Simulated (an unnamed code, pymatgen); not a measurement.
# The cell of Sn by eight functionals, against the measured one

Sn, tetragonal, space group I4₁/amd (No. 141), a = 5.832 Å and c = 3.182 Å, as measured (doi:10.1039/c6dt01074a). The cell and the atoms were relaxed at zero pressure with eight functionals in the unnamed code.

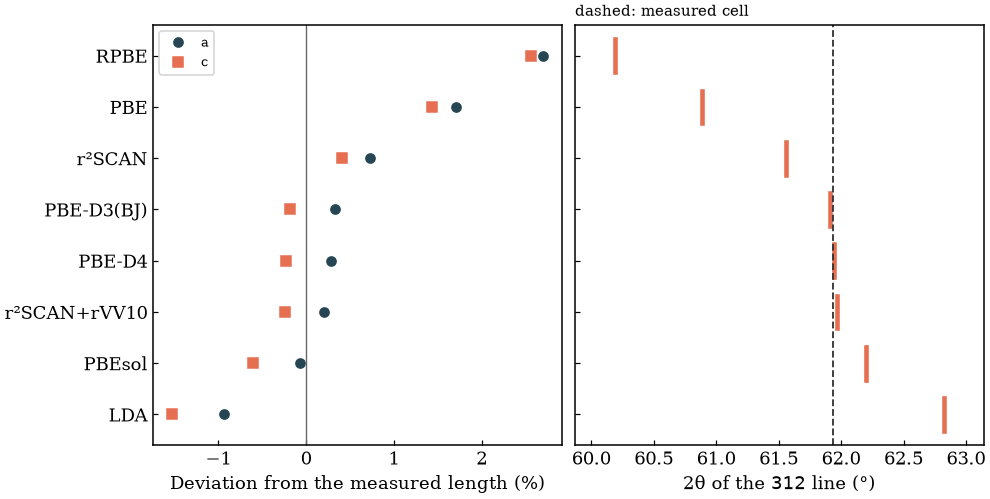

r²SCAN+rVV10 comes closest to the measured volume (+0.2 %); LDA gives the smallest cell (−3.4 %) and RPBE the largest (+8.2 %). LDA, PBEsol and PBE follow in their usual order: LDA binds most strongly, PBE least. The dispersion correction in PBE-D4 makes the cell's volume 4.4 % smaller than with PBE alone. In a powder pattern that matters: with X-rays of 1.2398 Å the (312) line stands at 61.93° for the measured cell and between 60.19° and 62.83° for the computed ones. The computed cells leave out thermal expansion and zero-point motion, which usually make a real cell slightly larger; it was measured at 298 K.

| functional | a (Å) | c (Å) | volume (%) |
| --- | --- | --- | --- |
| measured | 5.832 | 3.182 |  |
| LDA | 5.778 | 3.133 | −3.4 |
| PBEsol | 5.828 | 3.163 | −0.7 |
| r²SCAN+rVV10 | 5.844 | 3.175 | +0.2 |
| PBE-D4 | 5.849 | 3.175 | +0.3 |
| PBE-D3(BJ) | 5.851 | 3.176 | +0.5 |
| r²SCAN | 5.874 | 3.195 | +1.9 |
| PBE | 5.932 | 3.228 | +4.9 |
| RPBE | 5.990 | 3.264 | +8.2 |

What the underlying runs cost (Sn), all on 4 threads of Arm Neoverse V2, shared host:

| program | run | level | atoms | k-mesh | cutoff | wall time |
| --- | --- | --- | --- | --- | --- | --- |
| pymatgen | X-ray powder pattern | – | – | – | – | 1.8 s |
| unnamed code | cell relaxation | PBE | 2 | 12×12×12 | 420 eV | 8.9 s |
| unnamed code | cell relaxation | LDA | 2 | 12×12×12 | 420 eV | 8.9 s |
| unnamed code | cell relaxation | PBEsol | 2 | 12×12×12 | 420 eV | 7.5 s |
| unnamed code | cell relaxation | PBE-D3(BJ) | 2 | 12×12×12 | 420 eV | 7 s |
| unnamed code | cell relaxation | PBE-D4 | 2 | 12×12×12 | 420 eV | 7.1 s |
| unnamed code | cell relaxation | RPBE | 2 | 12×12×12 | 420 eV | 7.7 s |
| unnamed code | cell relaxation | r2SCAN | 2 | 12×12×12 | 500 eV | 18 s |
| unnamed code | cell relaxation | r2SCAN+rVV10 | 2 | 12×12×12 | 500 eV | 17 s |
